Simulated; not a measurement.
**Geometry relaxation, with input and output: HCl**

System: HCl.
Method: RKS PBE0-D4/def2-TZVP.

Figures and captions count atoms from 1; the log counts them from 0 in places.

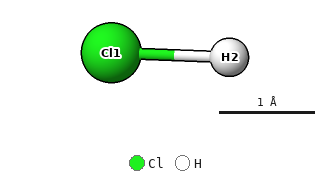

The starting structure (ball-and-stick view, seen at a tilt; atoms are numbered from 1 in the order of the input).

**Input**
```yaml
crystal:
  periodic: [false, false, false]
  atoms:
    - {symbol: Cl, position_ang: [2.262123, -1.292250, 1.215015]}
    - {symbol: H, position_ang: [2.172822, -0.095915, 0.752611]}
basis:
  gaussian: {orbitals: def2-TZVP}
hamiltonian: {xc: pbe0, dispersion: d4}
relax: {f_tol: 0.005, max_steps: 200}
```

Launch command:
```bash
dft run in.yaml --threads 8 --pin off --events-out ev --progress --plain --max-ram 19148MiB
```

**Log**
```
Functional definition: PBE0
  name "PBE0"
  cite "Adamo & Barone, J. Chem. Phys. 110, 6158 (1999) doi:10.1063/1.478522"
  cite "Perdew, Burke & Ernzerhof, Phys. Rev. Lett. 77, 3865 (1996) doi:10.1103/PhysRevLett.77.3865"
  parent pbe
  parameter a = 0.25
  parameter kappa = 0.804
  parameter beta = 0.06672455060314922
  exchange = (1 - a)*pbe_x(kappa = kappa, mu = beta*pi^2/3) + a*exact_x
  correlation = pbe_c(beta = beta)
312 factors; their error is unknown
mean field evaluation 1: about -12535.0588 eV, gradient 9.4e0 eV
mean field evaluation 2: about -12535.1391 eV, gradient 8.7e0 eV
mean field evaluation 4: about -12535.2771 eV, gradient 2.2e-1 eV
mean field evaluation 8: about -12535.3157 eV, gradient 5.7e-4 eV
mean field -12535.31570834 eV, -460.6643555395 hartree, gradient 4.2e-5 eV, S^2 0.000000; 0 other end points of the search recorded, 0 dependent functions left out
the calculation of the forces begins
reference -12535.31572372 eV, -460.6643561047 hartree; 9, 9 occupied and 34, 34 virtual orbitals, 312 factors
relax step   1: F+E_penalty+E_count = -12535.32029164 eV  Δ(F+E_penalty+E_count) = +0.000e0 eV  max|allowed force component| = 2.018e-1 eV/Å  Δτ_max = 0.0000 Å  (21 SCF iters, accepted)
these checks for a lower state are left out or cut short: starts, cluster_reference, orbital_swaps, neighbouring_geometries, increment
312 factors; their error is unknown
mean field evaluation 16: about -12535.3163 eV, gradient 9.5e-6 eV
mean field -12535.31633409 eV, -460.6643785352 hartree, gradient 9.9e-6 eV, S^2 0.000000; 0 other end points of the search recorded, 0 dependent functions left out
the calculation of the forces begins
reference -12535.31634945 eV, -460.6643790997 hartree; 9, 9 occupied and 34, 34 virtual orbitals, 312 factors
relax step   2: F+E_penalty+E_count = -12535.32091418 eV  Δ(F+E_penalty+E_count) = -6.225e-4 eV  max|allowed force component| = 8.233e-2 eV/Å  Δτ_max = 0.0020 Å  (25 SCF iters, accepted)
these checks for a lower state are left out or cut short: starts, cluster_reference, orbital_swaps, neighbouring_geometries, increment
312 factors; their error is unknown
mean field -12535.31645842 eV, -460.6643831041 hartree, gradient 1.0e-5 eV, S^2 0.000000; 0 other end points of the search recorded, 0 dependent functions left out
the calculation of the forces begins
reference -12535.31647376 eV, -460.6643836680 hartree; 9, 9 occupied and 34, 34 virtual orbitals, 312 factors
relax step   3: F+E_penalty+E_count = -12535.32103630 eV  Δ(F+E_penalty+E_count) = -1.221e-4 eV  max|allowed force component| = 9.242e-4 eV/Å  Δτ_max = 0.0014 Å  (25 SCF iters, accepted)
312 factors; their error is unknown
mean field evaluation 32: about -12535.1427 eV, gradient 8.7e0 eV
```

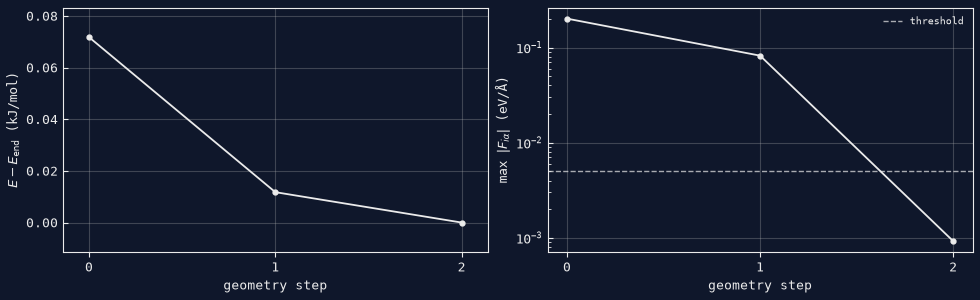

Progress of the relaxation, step by step (the first geometry is step 0 here and step 1 in the log). The energy falls by 0.07 kJ/mol in 2 geometry steps. The largest force component goes from 0.2 to 0.00092 eV/Å. No atom moves by more than 0.005 Å after the best rigid fit. Distances before and after: Cl1–H2 1.286 → 1.279 Å. (Atoms are counted from 1 in the order of the input.)

```
mean field -12535.31645842 eV, -460.6643831041 hartree, gradient 1.0e-5 eV, S^2 0.000000; 1 other end points of the search recorded, 0 dependent functions left out
the calculation of the forces begins
reference -12535.31647376 eV, -460.6643836680 hartree; 9, 9 occupied and 34, 34 virtual orbitals, 312 factors
Total energy: -12535.32105164 eV, -460.6645519021 hartree
Atom 0 at     2.261885    -1.289060     1.213782 Å, force     0.000069    -0.000924     0.000357 eV/Å
Atom 1 at     2.173060    -0.099105     0.753844 Å, force    -0.000069     0.000924    -0.000357 eV/Å
Dipole moment:    -0.018240     0.244356    -0.094448 e Å
```

**Trajectory as extended XYZ (Å, eV, eV/Å), 3 frames, from step=1 to step=3**
```
2
Properties=species:S:1:pos:R:3:forces:R:3 step=1 energy=-12535.32029
Cl    2.2621   -1.2922    1.2150   -0.0151   0.2018  -0.0780
H     2.1728   -0.0959    0.7526    0.0151  -0.2018   0.0780
2
Properties=species:S:1:pos:R:3:forces:R:3 step=2 energy=-12535.32091
Cl    2.2620   -1.2904    1.2143   -0.0061   0.0823  -0.0318
H     2.1730   -0.0978    0.7533    0.0061  -0.0823   0.0318
2
Properties=species:S:1:pos:R:3:forces:R:3 step=3 energy=-12535.32104
Cl    2.2619   -1.2891    1.2138    0.0001  -0.0009   0.0004
H     2.1731   -0.0991    0.7538   -0.0001   0.0009  -0.0004
```

**Summary**

- outcome: converged
- total energy: −12535.3211 eV
- mean-field energy: −12535.3165 eV
- dispersion energy: −0.0046 eV
- SCF solution under orbital rotations: stable
- largest force (length of the vector) at the end: 0.001 eV/Å
- dipole moment: 1.26 D
- hardware: 8 threads of Intel Xeon @ 2.50GHz, 180 GiB of memory available, shared host
- wall time: 1.3 s (CPU time 3.6 s)
- peak memory: 0.6 GiB
